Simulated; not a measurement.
# Angle-resolved view of the (100) face of bcc Na (8-atom slab), part 2 of 3

Wanted: the bands by layer, the work function or ionisation potential, and valence spectra of the (100) face of bcc Na (8-atom slab).

DFT, PBEsol, plane-wave PAW, default files, scalar-relativistic (the session's first sound run).

So far, work function, upper face (eV): step 2 (relaxation) 2.68.

**3. Bands by layer**

The main run: bands along the zone's path, each state's share in the top and middle regions, the DOS and the planar potential.

Input file input.yaml:

```yaml
crystal:
  lattice:
    - [4.282, 0.0, 0.0]
    - [0.0, 4.282, 0.0]
    - [0.0, 0.0, 27.987]
  atoms:
    - { symbol: Na, position: [1.0, 1.0, 0.7579421914] }
    - { symbol: Na, position: [0.5, 0.5, 0.6852193192] }
    - { symbol: Na, position: [1.0, 1.0, 0.6120896115] }
    - { symbol: Na, position: [0.5, 0.5, 0.538249902] }
    - { symbol: Na, position: [1.0, 1.0, 0.461750098] }
    - { symbol: Na, position: [0.5, 0.5, 0.3879103885] }
    - { symbol: Na, position: [1.0, 1.0, 0.3147806808] }
    - { symbol: Na, position: [0.5, 0.5, 0.2420578086] }
kpoints:
  mp_grid: { grid: [10, 10, 1] }
scf:
  occupations: { method: fermi_dirac, width: 0.05 }
  n_extra_bands: 18
hamiltonian:
  xc: pbesol
  pseudopotentials: { kind: paw }
output:
  forces: true
  write_potential: true
  volumetric_format: []
  efg: { contact_densities: true }
  dos:
    projected: true
    de: 0.05
    e_range: [-30, 12]
    method: { smearing: { sigma: 0.15, scheme: gaussian } }
  eigenstates:
    kpoints:
      - [0.5, 0.5, 0.0]
      - [0.475, 0.475, 0.0]
      - [0.45, 0.45, 0.0]
      - [0.425, 0.425, 0.0]
      - [0.4, 0.4, 0.0]
      - [0.375, 0.375, 0.0]
      # [... 40 more points ...]
      - [0.5, 0.42857143, 0.0]
      - [0.5, 0.46428571, 0.0]
    e_range: [-8.0, 4.0]
    unfold:
      supercell_matrix: [[1, 0, 0], [0, 1, 0], [0, 0, 1]]
      layers:
        axis: 3
        edges: [0.099134, 0.351345, 0.390712, 0.609288, 0.648654, 0.900865]
```

The run is started by

```
$ dft run input.yaml --threads 4 --pin off --max-ram 10240MiB --backend cpu --events-out ev --progress --plain --runs-dir out
```

Numbers of over 12 decimals in the logs are rounded to 6 here.

The program printed:

```text
[...]
Crystal: 8 atoms, lattice volume = 513.156 Å³
Basis set: ecut = 420 eV, 9965 PW (Γ), exchange–correlation on 60×60×384 points (8 copies of the dense FFT grid, shifted against one another)
Bands: 54, of which v1, the nominal top of the filled ones, is band 36 counted from 1 (35 counted from 0)
Symmetry: 16 space group operations
[...]
k-points: 21 of 100
[...]
SCF iter   1: F=—  HF=-11806.448454 eV  |F-HF|=—  |Δ(HF+E_count)|=         —  Δρ=2.07e-3  dr2=9.41e-1  ethr=1.77e-3  ⟨swp⟩=9.4  Hψ=6262  notcnv=0  defer=92
[...]
SCF iter   6: F=-11806.394080 eV  HF=-11806.394080 eV  |F-HF|=2.30e-8  |Δ(HF+E_count)|=   2.22e-7  Δρ=1.70e-6  dr2=5.33e-8  ethr=1.39e-10  ⟨swp⟩=19.2  Hψ=8870  notcnv=0
SCF 1 converged in 6 iterations: F = -11806.394080 eV  dr2 = 5.33e-8
[...]
NSCF: frozen V_eff on 48 k-points
[...]
SCF converged after 6 iterations
Free energy (F): -11806.394080 eV
[...]
Internal energy: -11806.359860 eV  (E = F + TS)
E sigma→0 (E₀):  -11806.376970 eV
Entropy (-TS):   -0.034219 eV (-4.277 meV/atom)
Fermi energy:    -0.068022 eV
[...]
--- Forces (eV/Å), atoms counted from 1 ---
  atom   1  Na     0.00000000     0.00000000    -0.01524054
  atom   2  Na    -0.00000000     0.00000000    -0.00973318
  atom   3  Na     0.00000000     0.00000000    -0.01163688
  atom   4  Na    -0.00000000     0.00000000    -0.02302260
  atom   5  Na     0.00000000     0.00000000     0.02302260
  atom   6  Na     0.00000000     0.00000000     0.01163688
  atom   7  Na     0.00000000     0.00000000     0.00973318
  atom   8  Na     0.00000000     0.00000000     0.01524054
  max |Σ_I F_I| component: 3.47e-18 eV/Å
--- PAW observables at the nuclei: V_zz in 10²¹ V/m², potentials from the cell's mean, atoms counted from 1 ---
  atom   1  Na V_zz =    +0.278401   η = 0.0000   by run symmetry: allowed
            electrostatic potential = -969.058782 V   contact ρ = 5878.404513 e/Å³
  atom   2  Na V_zz =    +0.012773   η = 0.0000   by run symmetry: allowed
            electrostatic potential = -969.483697 V   contact ρ = 5878.248429 e/Å³
  atom   3  Na V_zz =    +0.033834   η = 0.0000   by run symmetry: allowed
            electrostatic potential = -969.479800 V   contact ρ = 5878.337403 e/Å³
  atom   4  Na V_zz =    -0.016637   η = 0.0000   by run symmetry: allowed
            electrostatic potential = -969.488925 V   contact ρ = 5878.284250 e/Å³
  atom   5  Na V_zz =    -0.016637   η = 0.0000   by run symmetry: allowed
            electrostatic potential = -969.488925 V   contact ρ = 5878.284250 e/Å³
  atom   6  Na V_zz =    +0.033834   η = 0.0000   by run symmetry: allowed
            electrostatic potential = -969.479800 V   contact ρ = 5878.337403 e/Å³
  atom   7  Na V_zz =    +0.012773   η = 0.0000   by run symmetry: allowed
            electrostatic potential = -969.483697 V   contact ρ = 5878.248429 e/Å³
  atom   8  Na V_zz =    +0.278401   η = 0.0000   by run symmetry: allowed
            electrostatic potential = -969.058782 V   contact ρ = 5878.404513 e/Å³
--- Band table (eV; the first three rows and the last of 21) ---
  k-point 0: bands = [... 32 lower, -3.1718, -2.8728, -2.3116, -1.5965, -0.7409, 0.1593, 1.0292, 1.9502, ... 14 higher]
  k-point 1: bands = [... 32 lower, -3.0874, -2.7889, -2.2283, -1.5141, -0.6596, 0.2390, 1.1067, 2.0245, ... 14 higher]
  k-point 2: bands = [... 32 lower, -2.8350, -2.5377, -1.9793, -1.2676, -0.4165, 0.4767, 1.3310, 1.9506, ... 14 higher]
  k-point 20: bands = [... 32 lower, 0.6990, 0.6990, 0.9637, 0.9637, 1.1462, 1.1462, 1.4363, 1.4363, ... 14 higher]
```

Wall time 12 s (4 threads of Intel Xeon 6975P-C (Granite Rapids), shared host); peak memory 1.4 GiB.

This step gave:

| Property | Result |
| --- | --- |
| free energy | -11806.3941 eV |
| energy at zero smearing | -11806.3770 eV |
| smearing term TS | 0.03422 eV |
| Fermi energy | -0.06802 eV |
| zero of energy | Fermi level |
| share of occupied states in no projected shell | 0.0057 of the occupied states in the window |
| DOS at the Fermi level | 4.332 states/eV/cell |
| work function, upper face | 2.647 eV |
| work function, lower face | 2.647 eV |

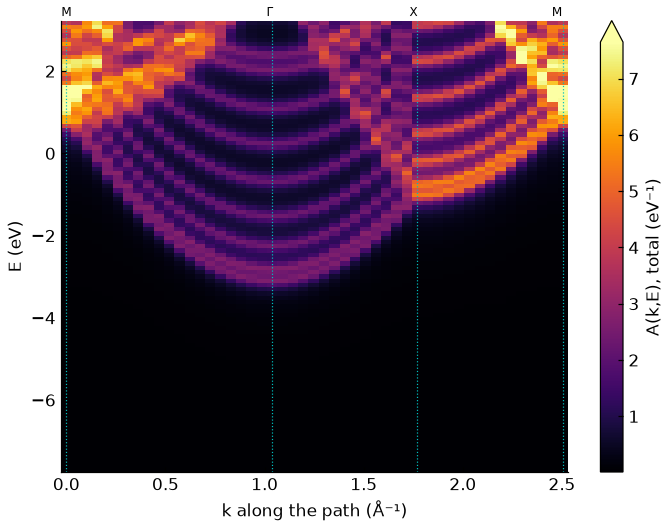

A(k,E), total over k along the path and E. Zero: Fermi level.

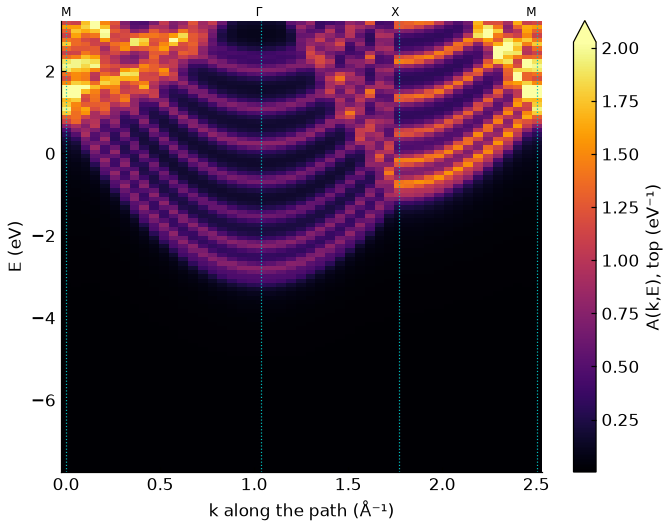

A(k,E), top over k along the path and E. Zero: Fermi level.

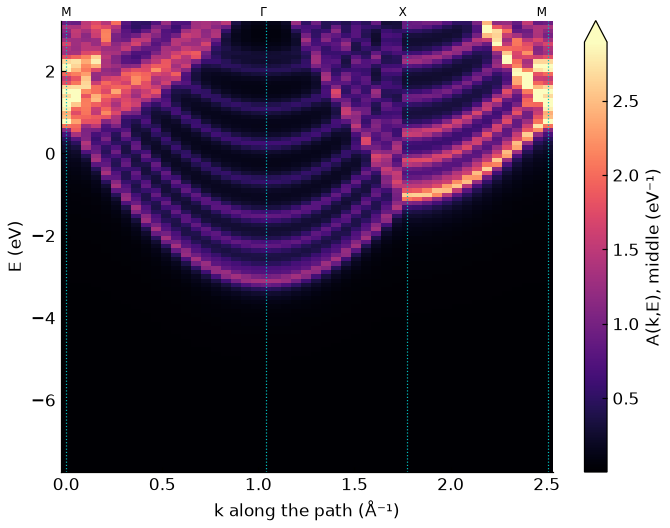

A(k,E), middle over k along the path and E. Zero: Fermi level.

Peaks of A(k,E) at the labelled points: for each region the eleven nearest the zero at most, each over 6 % of that point's highest, and the highest may be left out; weight and spread sum the levels within three half widths or 0.3 eV, so near peaks share levels. Peaks of the spectral function, the first 40 of 62 rows:

| point | weight on | E (eV) | A (1/eV) | weight near the peak | rms spread of levels (eV) |
| --- | --- | --- | --- | --- | --- |
| M | total | 0.8 | 6.316 | 6 | 0.184 |
| M | total | 1.2 | 8.345 | 10 | 0.293 |
| M | total | 1.52 | 10.28 | 6 | 0.149 |
| M | total | 2.08 | 7.471 | 4 | 0.091 |
| M | total | 2.16 | 7.425 | 4 | 0.091 |
| M | total | 2.66 | 5.835 | 6 | 0.344 |
| M | total | 3.06 | 5.48 | 4 | 0.203 |
| M | top | 1.06 | 1.988 | 1.757 | 0.263 |
| M | top | 1.52 | 2.926 | 1.493 | 0.125 |
| M | top | 2.08 | 1.987 | 1.045 | 0.091 |
| M | top | 2.66 | 1.776 | 1.707 | 0.335 |
| M | top | 3.06 | 1.587 | 1.191 | 0.203 |
| M | middle | 0.78 | 2.961 | 2.593 | 0.208 |
| M | middle | 1.22 | 3.455 | 2.591 | 0.19 |
| M | middle | 1.52 | 3.165 | 2.233 | 0.161 |
| M | middle | 2.08 | 2.958 | 1.626 | 0.091 |
| M | middle | 2.66 | 1.683 | 1.8 | 0.346 |
| M | middle | 3.06 | 1.368 | 1.042 | 0.203 |
| Γ | total | -3.08 | 2.663 | 2 | 0.149 |
| Γ | total | -2.82 | 2.752 | 2 | 0.149 |
| Γ | total | -2.24 | 2.452 | 1 | 0 |
| Γ | total | -1.52 | 2.348 | 1 | 0 |
| Γ | total | -0.68 | 2.308 | 1 | 0 |
| Γ | total | 0.22 | 2.302 | 1 | 0 |
| Γ | total | 1.1 | 2.313 | 1 | 0 |
| Γ | total | 2.02 | 2.537 | 2 | 0.189 |
| Γ | total | 2.38 | 2.526 | 2 | 0.189 |
| Γ | top | -2.8 | 0.772 | 0.444 | 0.137 |
| Γ | top | -2.24 | 0.756 | 0.315 | 0 |
| Γ | top | -1.52 | 0.625 | 0.263 | 0 |
| Γ | top | -0.68 | 0.675 | 0.292 | 0 |
| Γ | top | 0.22 | 0.784 | 0.345 | 0 |
| Γ | top | 1.1 | 0.723 | 0.315 | 0 |
| Γ | top | 2.02 | 0.726 | 0.45 | 0.177 |
| Γ | top | 2.38 | 0.429 | 0.45 | 0.177 |
| Γ | middle | -3.1 | 1.313 | 0.745 | 0.128 |
| Γ | middle | -2.24 | 0.851 | 0.353 | 0 |
| Γ | middle | -1.52 | 0.848 | 0.368 | 0 |
| Γ | middle | -0.68 | 0.548 | 0.231 | 0 |
| Γ | middle | 0.22 | 0.615 | 0.27 | 0 |

The DOS has structure finer than the step of the table below, so its rows give means over 2.5 eV, whole bins alone (the curve runs from -27.2 to 3.58 eV). Peaks (eV: height): total -24.82: 130; Na 3s -1.43: 3.24, -0.72: 4.03, -0.12: 4.09, 0.47: 3.68; Na 2p -24.82: 130.

* holds the states left over by the projection beside any projected weight of its own. Table of DOS by E, zero at the Fermi level; means over each step; values in states/eV/cell:

| E (eV) | total | Na 3s | Na 3p* | Na 2p |
| --- | --- | --- | --- | --- |
| -25.0 | 19.2 | 0.00831 | 0 | 19.2 |
| -22.5 | 0 | 0 | 0 | 0 |
| -20.0 | 0 | 0 | 0 | 0 |
| -17.5 | 0 | 0 | 0 | 0 |
| -15.0 | 0 | 0 | 0 | 0 |
| -12.5 | 0 | 0 | 0 | 0 |
| -10.0 | 0 | 0 | 0 | 0 |
| -7.5 | 0 | 0 | 0 | 0 |
| -5.0 | 0 | 0 | 0 | 0 |
| -2.5 | 1.43 | 1.41 | 0.0170 | 0 |
| 0.0 | 4.13 | 3.17 | 0.962 | 0 |

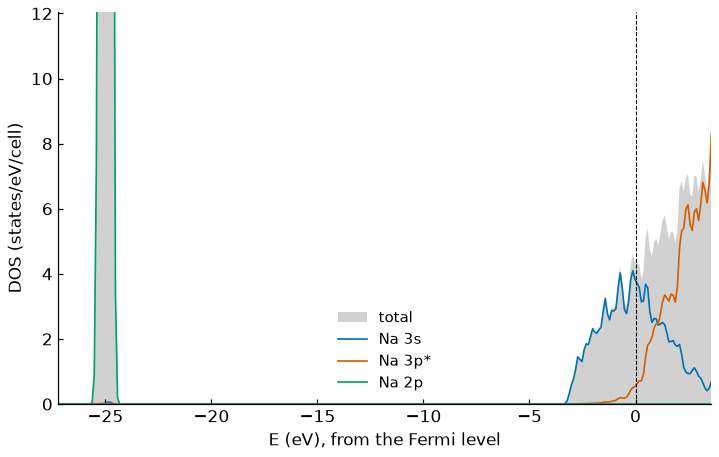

DOS against E. The peaks of deep states run off the scale.

Sums over each group's atoms; a table of it gives point samples, which can step over narrow peaks. The DOS of the group by E, zero at the Fermi level; 7 of 10 lines; values in states/eV:

| E (eV) | other layers: Na 3s | middle: Na 3s | layer 1: Na 3s | layer 2: Na 3s | layer 3: Na 3s | layer 1: Na 2p | layer 2: Na 2p |
| --- | --- | --- | --- | --- | --- | --- | --- |
| -25 | 0.00953 | 0.00800 | 0.00216 | 0.00335 | 0.00402 | 2.68 | 9.38 |
| -20 | 0 | 0 | 0 | 0 | 0 | 0 | 0 |
| -15 | 0 | 0 | 0 | 0 | 0 | 0 | 0 |
| -10 | 0 | 0 | 0 | 0 | 0 | 0 | 0 |
| -5 | 0 | 0 | 0 | 0 | 0 | 0 | 0 |
| 0 | 1.47 | 0.857 | 0.579 | 0.415 | 0.472 | 0 | 0 |

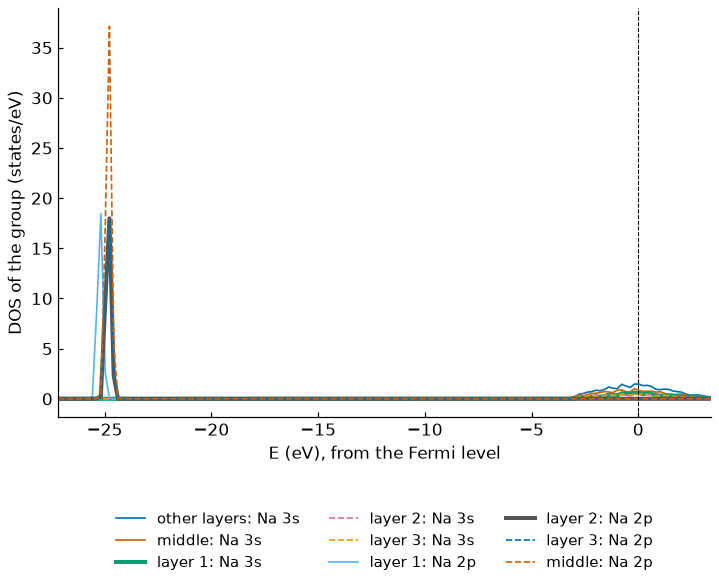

DOS of the group, plotted against E.

Simulated valence spectra by photon energy, shown to 13 eV, since a deeper line would dwarf them at some energies; the 100 % can be that line's tail at the edge; this run's widths, added to any smearing of the DOS itself: Gaussian 0.2 eV, Lorentzian 0.1 eV plus 0.08 an eV of depth. The intensity by binding energy, zero at the Fermi level; values in % of the maximum within 13 eV:

| binding energy (eV) | 21.2 eV | 150 eV | 1486.7 eV | 5414.7 eV | 5950 eV |
| --- | --- | --- | --- | --- | --- |
| 0 | 60.4 | 68.4 | 61.1 | 60.3 | 60.2 |
| 2 | 58.1 | 68.6 | 61.0 | 60.2 | 60.1 |
| 4 | 1.74 | 30.3 | 5.10 | 2.52 | 2.45 |
| 6 | 0.391 | 35.7 | 4.48 | 1.29 | 1.20 |
| 8 | 0.177 | 44.4 | 5.28 | 1.29 | 1.18 |
| 10 | 0.101 | 56.9 | 6.66 | 1.53 | 1.38 |
| 12 | - | 75.6 | 8.79 | 1.97 | 1.77 |

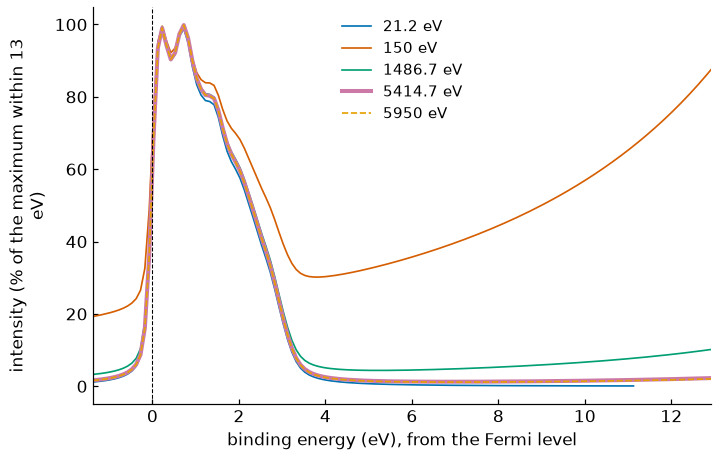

Intensity, plotted against binding energy.

Maxima picked by a test of local sharpness, so broad peaks and shoulders can be missing; peaks within 0.45 eV of a curve's cut are left out. Valence peaks, by row:

| photon energy (eV) | binding energy (eV) | height (% of the maximum within 13 eV) | main shell | its share (%) |
| --- | --- | --- | --- | --- |
| 21.2 | 0.7 | 99.09 | Na 3s | 98.91 |
| 21.2 | 0.2 | 100 | Na 3s | 97.7 |
| 150 | 24.95 | 11109 | Na 2p | 100 |
| 150 | 0.7 | 99.2 | Na 3s | 76.63 |
| 150 | 0.2 | 100 | Na 3s | 75.96 |
| 1487 | 24.9 | 1285 | Na 2p | 99.99 |
| 1487 | 0.7 | 100 | Na 3s | 97.32 |
| 1487 | 0.2 | 99.68 | Na 3s | 97.2 |
| 5415 | 24.9 | 279.9 | Na 2p | 99.93 |
| 5415 | 0.7 | 100 | Na 3s | 99.42 |
| 5415 | 0.2 | 99.56 | Na 3s | 99.39 |
| 5950 | 24.9 | 250.9 | Na 2p | 99.92 |
| 5950 | 0.7 | 100 | Na 3s | 99.48 |
| 5950 | 0.2 | 99.55 | Na 3s | 99.45 |

The planar mean, electrostatic potential oscillates, so the rows of the table below give means over windows of 2.04 Å about each position, cut where the curve ends. Its maxima inside the range that stand out by 2 % of the span (Å: eV): 7.9: 0.761, 9.8: 0.764, 12.0: 0.830, 14.0: 1.00, 16.0: 0.830, 18.2: 0.764, 20.1: 0.761. Its minima: 6.7: -3.39, 8.7: -3.24, 10.8: -3.23, 13.0: -3.24, 15.0: -3.24, 17.2: -3.23, 19.2: -3.24, 21.3: -3.39.

From the Fermi level. The planar mean, electrostatic potential by z; means over each step:

| z (Å) | planar mean, electrostatic potential (eV) |
| --- | --- |
| 1.02 | 2.65 |
| 3.06 | 2.63 |
| 5.10 | 1.97 |
| 7.14 | -0.970 |
| 9.18 | -0.895 |
| 11.22 | -0.867 |
| 13.26 | -0.791 |
| 15.30 | -0.843 |
| 17.34 | -0.889 |
| 19.38 | -0.897 |
| 21.42 | -0.823 |
| 23.46 | 2.38 |
| 25.50 | 2.64 |
| 27.54 | 2.65 |

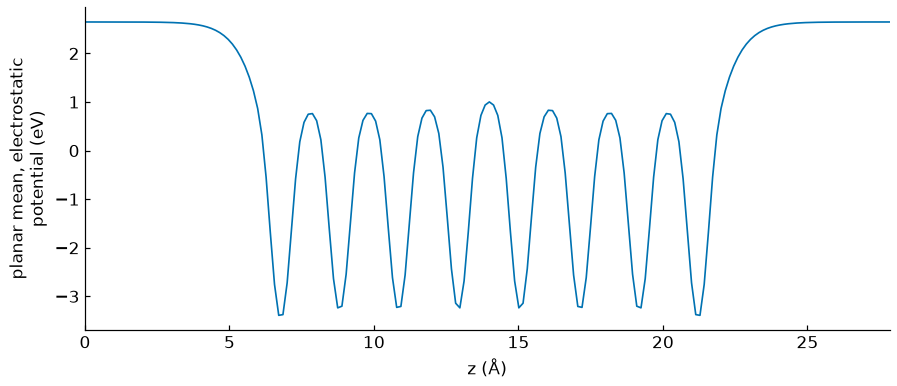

Planar mean, electrostatic potential, plotted against z.

Sums over each group's atoms; left-over states aren't shared out by site. Site centres, by row:

| group | element | shell | occupied states | centre of occupied part (eV) | centre up to the window's top (eV) |
| --- | --- | --- | --- | --- | --- |
| layer 1 | Na | 3s | 0.9523 | -1.061 | 0.0798 |
| layer 1 | Na | 2p | 5.998 | -25.22 | -25.22 |
| layer 2 | Na | 3s | 0.9531 | -1.426 | -0.1337 |
| layer 2 | Na | 2p | 5.997 | -24.83 | -24.83 |
| layer 3 | Na | 3s | 0.971 | -1.367 | -0.1472 |
| layer 3 | Na | 2p | 5.997 | -24.83 | -24.83 |
| middle | Na | 3s | 1.929 | -1.342 | -0.1263 |
| middle | Na | 2p | 11.99 | -24.82 | -24.82 |
| other layers | Na | 3s | 2.876 | -1.285 | -0.06429 |
| other layers | Na | 2p | 17.99 | -24.96 | -24.96 |

Recipe: projected DOS times atomic cross section and asymmetry factor (linear light, 10° from the polarisation), occupied states only, Fermi edge at 20 K, a Lorentzian width of 0.1 eV growing by 0.08 eV per eV of binding energy, and a resolution of 0.2 eV. Each atom is damped by exp[−depth/(λ cos θ)], θ = 0° from the normal, λ from the universal curve. Curves are cut 10 eV under the photon energy, above any shell that the free atom's threshold puts out of reach, or at the lower edge of the window: 11.2 eV at 21.2 eV, 27.2 eV at 150 eV, 27.2 eV at 1486.7 eV, 27.2 eV at 5414.7 eV and 27.2 eV at 5950 eV. A star in tables and legends marks shells that hold the states left over by the projection (0.6 % of the filled ones), a stand-in for orbitals that the files don't project on. Matrix elements of the solid and inelastic losses aren't modelled, nor non-dipole terms, which matter above 3 keV.

How the area divides among the shells (%):

| shell | 21.2 eV | 150 eV | 1486.7 eV | 5414.7 eV | 5950 eV |
| --- | --- | --- | --- | --- | --- |
| Na 3s | 99.1 | 0.5 | 5.2 | 20.5 | 22.4 |
| Na 2p | 0.0 | 99.5 | 94.8 | 79.5 | 77.6 |

Regions along c: top from 18.2 to 25.2 Å, middle from 10.9 to 17.1 Å.

States with weight above 0.08 nearest the zero at M of the zone, within the window kept, -3.1 to 3.3 eV (levels that the program groups as degenerate share a row):

| E (eV) | weight, total | weight, top | weight, middle |
| --- | --- | --- | --- |
| 0.77 | 2.00 | 0.27 | 1.12 |
| 1.03 | 2.00 | 0.62 | 0.36 |
| 1.21 | 2.00 | 0.29 | 1.11 |
| 1.50 | 2.00 | 0.58 | 0.40 |
| 1.55 | 2.00 | 0.62 | 0.72 |
| 2.04 | 2.00 | 0.53 | 0.87 |
| 2.22 | 2.00 | 0.52 | 0.76 |
| 2.66 | 2.00 | 0.63 | 0.56 |
| 3.07 | 2.00 | 0.56 | 0.49 |

States with weight above 0.08 nearest the zero at Γ of the zone, within the window kept, -3.1 to 3.3 eV (levels that the program groups as degenerate share a row):

| E (eV) | weight, total | weight, top | weight, middle |
| --- | --- | --- | --- |
| -3.10 | 1.00 | 0.14 | 0.57 |
| -2.81 | 1.00 | 0.31 | 0.18 |
| -2.24 | 1.00 | 0.32 | 0.35 |
| -1.53 | 1.00 | 0.26 | 0.37 |
| -0.67 | 1.00 | 0.29 | 0.23 |
| 0.23 | 1.00 | 0.34 | 0.27 |
| 1.10 | 1.00 | 0.32 | 0.23 |
| 2.02 | 1.00 | 0.31 | 0.18 |
| 2.40 | 1.00 | 0.14 | 0.10 |

States with weight above 0.08 nearest the zero at X of the zone, within the window kept, -3.1 to 3.3 eV (levels that the program groups as degenerate share a row):

| E (eV) | weight, total | weight, top | weight, middle |
| --- | --- | --- | --- |
| -1.03 | 2.00 | 0.27 | 1.13 |
| -0.74 | 2.00 | 0.61 | 0.36 |
| -0.20 | 2.00 | 0.61 | 0.73 |
| 0.49 | 2.00 | 0.54 | 0.72 |
| 1.35 | 2.00 | 0.62 | 0.42 |
| 2.26 | 2.00 | 0.66 | 0.59 |
| 3.12 | 2.00 | 0.64 | 0.45 |

The largest force component on a free atom is 0.015 eV/Å, so the atoms are at rest for these settings too. The work function differs by 0.04 eV from that of the relaxation's coarser mesh, a measure of the mesh error. At the Fermi level the DOS is 4.33 states/eV a cell.

(Part 2 of 3 ends here.)

[Logs are printed without paths, hosts, clocks, repeated set-up lines and the standing remarks that a program may print on its own settings, such as how far it seeks lower states.]

[Hosts, paths, dates, database ids (printed as entryN), source tags and the programs' standing remarks are cut or masked in the printed files.]

[Maps of the electrostatic potential energy from the program leave out the sawtooth potential of an applied field or a dipole correction, so their vacuum need not be flat; work functions include it.]
